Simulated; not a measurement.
## SnNH4Cl: geometry relaxation

- system: SnNH4Cl
- method: RKS PBE0-D4/def2-SVP

The input holds or restrains some coordinates. Forces given for the steps count only the free coordinates. Figures and captions count atoms from 1; the log counts them from 0 in places.

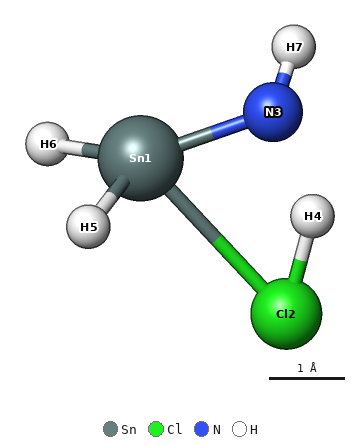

Figure 1. The structure as given in the input (ball-and-stick view, seen on its broad side; atoms are numbered from 1 in the order of the input). Sticks mark near contacts.

**Key numbers**

```tsv
quantity	value
outcome	converged under the restraints of the input
total energy	−19896.3083 eV
mean-field energy	−19896.1825 eV
dispersion energy	−0.1258 eV
SCF solution under orbital rotations	stable
largest force (length of the vector) at the end, held atoms and coordinates included	1.534 eV/Å
dipole moment	3.66 D
hardware	4 threads of Arm Neoverse V2, 23 GiB of memory available, shared host
wall time	5.5 s (CPU time 19 s)
peak memory	0.17 GiB
```

**Input file**
```yaml
crystal:
  periodic: [false, false, false]
  atoms:
    - {symbol: Sn, position_ang: [-0.535100, -0.036600, 0.731100]}
    - {symbol: Cl, position_ang: [1.521200, -1.373200, -0.836300]}
    - {symbol: N, position_ang: [0.094200, 1.063900, -0.693600]}
    - {symbol: H, position_ang: [1.052300, -0.071000, -1.126600]}
    - {symbol: H, position_ang: [0.435000, -0.132000, 2.127800]}
    - {symbol: H, position_ang: [-1.981400, -0.980900, 1.084600]}
    - {symbol: H, position_ang: [-0.586300, 1.529700, -1.287000]}
basis:
  gaussian: {orbitals: def2-SVP}
hamiltonian: {xc: pbe0, dispersion: d4}
relax: {f_tol: 0.04, max_steps: 150, escape_saddle: false, constraints: [{distance: [1, 3]}, {distance: [0, 1]}, {distance: [2, 3]}]}
```

Launched with:
```bash
dft run in.yaml --threads 4 --pin off --events-out ev --progress --plain --max-ram 9574MiB
```

**Output**
```
Functional definition: PBE0
  name "PBE0"
  cite "Adamo & Barone, J. Chem. Phys. 110, 6158 (1999) doi:10.1063/1.478522"
  cite "Perdew, Burke & Ernzerhof, Phys. Rev. Lett. 77, 3865 (1996) doi:10.1103/PhysRevLett.77.3865"
  parent pbe
  parameter a = 0.25
  parameter kappa = 0.804
  parameter beta = 0.06672455060314922
  exchange = (1 - a)*pbe_x(kappa = kappa, mu = beta*pi^2/3) + a*exact_x
  correlation = pbe_c(beta = beta)
926 factors; integrals over basis functions are off by at most 3.2e-4 eV
mean field evaluation 1: about -19887.6914 eV, gradient 6.0e1 eV
mean field evaluation 2: about -19821.6095 eV, gradient 1.4e2 eV
mean field evaluation 4: about -19895.9190 eV, gradient 6.4e0 eV
mean field evaluation 8: about -19896.0604 eV, gradient 5.0e-1 eV
mean field evaluation 16: about -19896.0610 eV, gradient 3.2e-5 eV
mean field -19896.06103079 eV, -731.1667568470 hartree, gradient 3.1e-5 eV, S^2 0.000000; 0 other end points of the search recorded, 0 dependent functions left out
the calculation of the forces begins
reference -19896.06105866 eV, -731.1667578714 hartree; 25, 25 occupied and 53, 53 virtual orbitals, 926 factors
relax step   1: F+E_penalty+E_count = -19896.18811610 eV  Δ(F+E_penalty+E_count) = +0.000e0 eV  max|allowed force component| = 1.048e0 eV/Å  Δτ_max = 0.0000 Å  (28 SCF iters, accepted)
  distance Cl 1 - H 3 held at 1.414166 Å   reaction = -7.2634e-1 eV/Å
  distance Sn 0 - Cl 1 held at 2.910603 Å   reaction = -3.4268e-2 eV/Å
  distance N 2 - H 3 held at 1.547076 Å   reaction = +5.2212e-1 eV/Å
these checks for a lower state are left out or cut short: starts, cluster_reference, orbital_swaps, neighbouring_geometries, increment
926 factors; integrals over basis functions are off by at most 3.3e-4 eV
mean field -19896.15461851 eV, -731.1701961323 hartree, gradient 1.5e-5 eV, S^2 0.000000; 0 other end points of the search recorded, 0 dependent functions left out
the calculation of the forces begins
reference -19896.15464617 eV, -731.1701971488 hartree; 25, 25 occupied and 53, 53 virtual orbitals, 926 factors
relax step   2: F+E_penalty+E_count = -19896.28044483 eV  Δ(F+E_penalty+E_count) = -9.233e-2 eV  max|allowed force component| = 5.148e-1 eV/Å  Δτ_max = 0.1945 Å  (30 SCF iters, accepted)
  distance Cl 1 - H 3 held at 1.414166 Å   reaction = -1.0592e0 eV/Å
  distance Sn 0 - Cl 1 held at 2.910603 Å   reaction = +1.9203e-1 eV/Å
  distance N 2 - H 3 held at 1.547076 Å   reaction = +3.9590e-1 eV/Å
these checks for a lower state are left out or cut short: starts, cluster_reference, orbital_swaps, neighbouring_geometries, increment
926 factors; integrals over basis functions are off by at most 3.2e-4 eV
mean field evaluation 32: about -19896.1775 eV, gradient 1.3e-5 eV
mean field -19896.17752455 eV, -731.1710379136 hartree, gradient 1.3e-5 eV, S^2 0.000000; 0 other end points of the search recorded, 0 dependent functions left out
the calculation of the forces begins
reference -19896.17755215 eV, -731.1710389279 hartree; 25, 25 occupied and 53, 53 virtual orbitals, 926 factors
relax step   3: F+E_penalty+E_count = -19896.30371280 eV  Δ(F+E_penalty+E_count) = -2.327e-2 eV  max|allowed force component| = 2.840e-1 eV/Å  Δτ_max = 0.0635 Å  (31 SCF iters, accepted)
  distance Cl 1 - H 3 held at 1.414166 Å   reaction = -1.0484e0 eV/Å
  distance Sn 0 - Cl 1 held at 2.910603 Å   reaction = +1.8141e-1 eV/Å
  distance N 2 - H 3 held at 1.547076 Å   reaction = +4.7945e-1 eV/Å
these checks for a lower state are left out or cut short: starts, cluster_reference, orbital_swaps, neighbouring_geometries, increment
926 factors; integrals over basis functions are off by at most 3.1e-4 eV
mean field -19896.18197533 eV, -731.1712014767 hartree, gradient 1.3e-5 eV, S^2 0.000000; 0 other end points of the search recorded, 0 dependent functions left out
the calculation of the forces begins
reference -19896.18200291 eV, -731.1712024904 hartree; 25, 25 occupied and 53, 53 virtual orbitals, 926 factors
relax step   4: F+E_penalty+E_count = -19896.30775527 eV  Δ(F+E_penalty+E_count) = -4.042e-3 eV  max|allowed force component| = 6.584e-2 eV/Å  Δτ_max = 0.0277 Å  (31 SCF iters, accepted)
  distance Cl 1 - H 3 held at 1.414166 Å   reaction = -1.0241e0 eV/Å
  distance Sn 0 - Cl 1 held at 2.910603 Å   reaction = +1.5614e-1 eV/Å
  distance N 2 - H 3 held at 1.547076 Å   reaction = +5.1687e-1 eV/Å
these checks for a lower state are left out or cut short: starts, cluster_reference, orbital_swaps, neighbouring_geometries, increment
926 factors; integrals over basis functions are off by at most 3.2e-4 eV
mean field -19896.18249051 eV, -731.1712204095 hartree, gradient 1.4e-5 eV, S^2 0.000000; 0 other end points of the search recorded, 0 dependent functions left out
the calculation of the forces begins
reference -19896.18251808 eV, -731.1712214226 hartree; 25, 25 occupied and 53, 53 virtual orbitals, 926 factors
relax step   5: F+E_penalty+E_count = -19896.30829591 eV  Δ(F+E_penalty+E_count) = -5.406e-4 eV  max|allowed force component| = 1.141e-2 eV/Å  Δτ_max = 0.0089 Å  (25 SCF iters, accepted)
  distance Cl 1 - H 3 held at 1.414166 Å   reaction = -1.0308e0 eV/Å
  distance Sn 0 - Cl 1 held at 2.910603 Å   reaction = +1.6574e-1 eV/Å
  distance N 2 - H 3 held at 1.547076 Å   reaction = +5.4910e-1 eV/Å
926 factors; integrals over basis functions are off by at most 3.2e-4 eV
mean field evaluation 64: about -19896.1825 eV, gradient 3.9e-5 eV
```

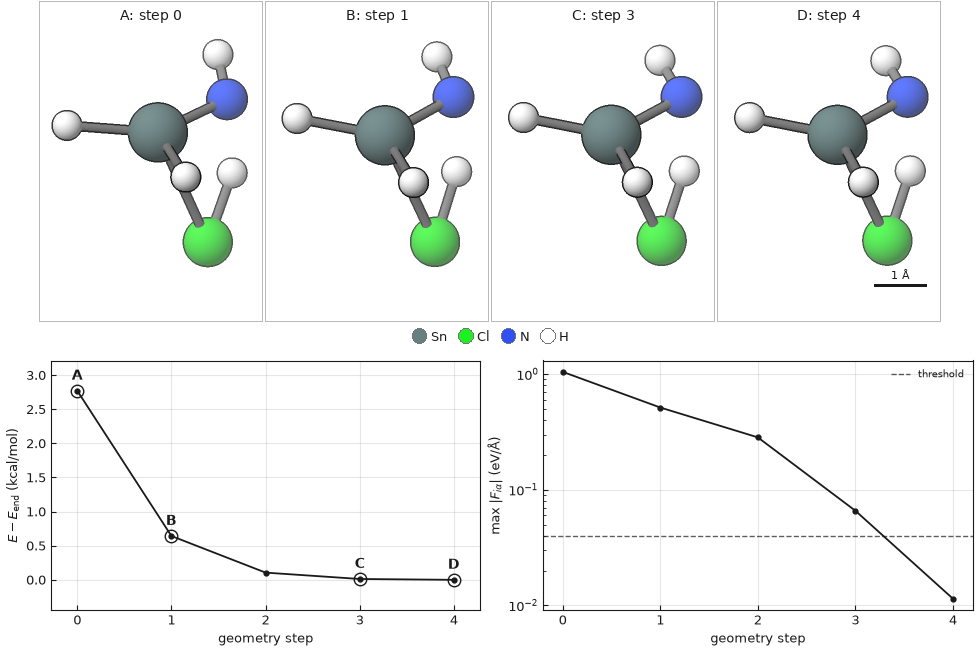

Figure 2. Frames of the restrained relaxation (ball-and-stick view, seen at a tilt) above the curves, on which the letters mark them (the first geometry is step 0 here and step 1 in the log).

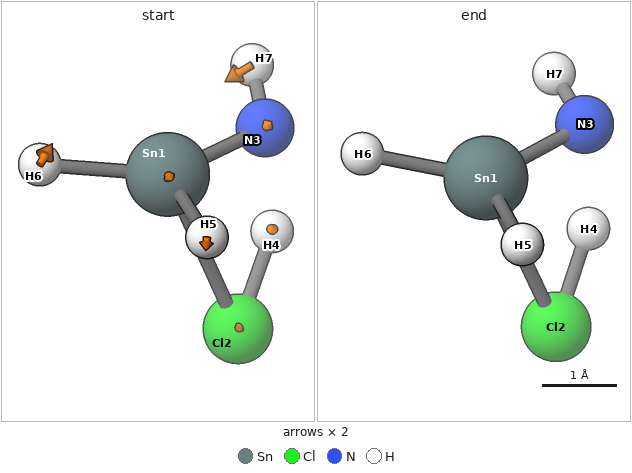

Figure 3. Before (left) and after (right) the restrained relaxation, at one scale (ball-and-stick view, seen at a tilt). The orange arrows give the displacements, magnified 2 times. The energy falls by 2.77 kcal/mol in 4 geometry steps. The largest force component goes from 1 to 0.011 eV/Å. The atom that moves furthest after the best rigid fit is H7 (0.24 Å). By element the largest moves are H 0.24 Å, N 0.08 Å, Sn 0.08 Å, Cl 0.06 Å. Distances before and after: Sn1–N3 1.907 → 1.953 Å, Sn1–H6 1.763 → 1.723 Å, N3–H7 1.016 → 1.027 Å. Among the angles that change: N3–Sn1–H6 136.8° → 128.2°, Sn1–N3–H7 118.7° → 110.5°, H5–Sn1–H6 105.8° → 112.0°. (Atoms are counted from 1 in the order of the input.)

```
mean field -19896.18249051 eV, -731.1712204095 hartree, gradient 1.4e-5 eV, S^2 0.000000; 1 other end points of the search recorded, 0 dependent functions left out
the calculation of the forces begins
reference -19896.18251808 eV, -731.1712214226 hartree; 25, 25 occupied and 53, 53 virtual orbitals, 926 factors
Total energy: -19896.30832348 eV, -731.1758446857 hartree
Atom 0 at    -0.481153    -0.045943     0.782341 Å, force     0.111092    -0.074212    -0.096161 eV/Å
Atom 1 at     1.527648    -1.338851    -0.880403 Å, force     0.241759    -0.884990     0.229643 eV/Å
Atom 2 at     0.103512     1.139052    -0.655918 Å, force     0.338686    -0.409332    -0.135236 eV/Å
Atom 3 at     1.030820    -0.028347    -1.069102 Å, force    -0.695244     1.367513     0.010153 eV/Å
Atom 4 at     0.489083    -0.206533     2.174054 Å, force     0.003020     0.006651     0.005140 eV/Å
Atom 5 at    -2.006272    -0.826614     0.966211 Å, force     0.006046    -0.004503    -0.007165 eV/Å
Atom 6 at    -0.663737     1.307136    -1.317183 Å, force    -0.005359    -0.001127    -0.006374 eV/Å
Dipole moment:    -0.638520    -0.045451     0.413040 e Å
```

**Trajectory as extended XYZ (Å, eV, eV/Å), 5 frames, from step=1 to step=5**
```
7
Properties=species:S:1:pos:R:3:forces:R:3 step=1 energy=-19896.18812
Sn   -0.5351   -0.0366    0.7311   -0.3204  -1.0319   0.7638
Cl    1.5212   -1.3732   -0.8363    0.1641  -0.6651   0.2222
N     0.0942    1.0639   -0.6936    0.7618   0.3693  -0.6532
H     1.0523   -0.0710   -1.1266   -0.7144   1.0629   0.1305
H     0.4350   -0.1320    2.1278    0.1244  -0.0148   0.0811
H    -1.9814   -0.9809    1.0846    0.2385   0.3689  -0.2837
H    -0.5863    1.5297   -1.2870   -0.2540  -0.0893  -0.2606
7
Properties=species:S:1:pos:R:3:forces:R:3 step=2 energy=-19896.28045
Sn   -0.4837   -0.0585    0.7880    0.0439  -0.0870  -0.0322
Cl    1.5370   -1.3573   -0.8555    0.1958  -0.7790   0.2761
N     0.0741    1.1081   -0.6616    0.1966  -0.0694  -0.5805
H     1.0157   -0.0570   -1.0481   -0.6794   1.3693  -0.1394
H     0.5269   -0.1855    2.1679   -0.1275  -0.0188  -0.1233
H    -2.0048   -0.8500    0.9426    0.0000  -0.0255   0.0845
H    -0.6653    1.4001   -1.3334    0.3706  -0.3897   0.5148
7
Properties=species:S:1:pos:R:3:forces:R:3 step=3 energy=-19896.30371
Sn   -0.4886   -0.0510    0.7870    0.1258  -0.0795  -0.1382
Cl    1.5342   -1.3376   -0.8636    0.2509  -0.8725   0.2173
N     0.0927    1.1241   -0.6552    0.2000  -0.2496  -0.4134
H     1.0316   -0.0325   -1.0728   -0.7148   1.3378   0.0482
H     0.5037   -0.2098    2.1651   -0.0338   0.0073  -0.0075
H    -2.0126   -0.8302    0.9694   -0.0132  -0.0118   0.0211
H    -0.6612    1.3368   -1.3300    0.1851  -0.1315   0.2725
7
Properties=species:S:1:pos:R:3:forces:R:3 step=4 energy=-19896.30776
Sn   -0.4837   -0.0475    0.7779    0.0993  -0.0964  -0.0485
Cl    1.5345   -1.3387   -0.8748    0.2352  -0.8671   0.2256
N     0.1031    1.1359   -0.6578    0.2805  -0.3674  -0.2029
H     1.0327   -0.0307   -1.0680   -0.6870   1.3506  -0.0050
H     0.4898   -0.2091    2.1655    0.0136   0.0018   0.0255
H    -2.0091   -0.8244    0.9720    0.0005  -0.0035  -0.0165
H    -0.6674    1.3144   -1.3149    0.0579  -0.0180   0.0218
7
Properties=species:S:1:pos:R:3:forces:R:3 step=5 energy=-19896.30830
Sn   -0.4812   -0.0459    0.7823    0.1111  -0.0742  -0.0962
Cl    1.5276   -1.3389   -0.8804    0.2418  -0.8850   0.2296
N     0.1035    1.1391   -0.6559    0.3387  -0.4093  -0.1352
H     1.0308   -0.0283   -1.0691   -0.6952   1.3675   0.0102
H     0.4891   -0.2065    2.1741    0.0030   0.0067   0.0051
H    -2.0063   -0.8266    0.9662    0.0060  -0.0045  -0.0072
H    -0.6637    1.3071   -1.3172   -0.0054  -0.0011  -0.0064
```

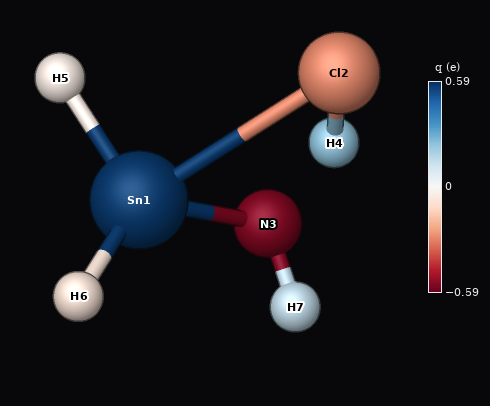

Figure 4. Mulliken charges, as the colour of each atom (ball-and-stick view, seen at a tilt; atoms are numbered from 1 in the order of the input). By element: Sn +0.56, Cl −0.28, N −0.54 and H −0.07 to +0.23 e.
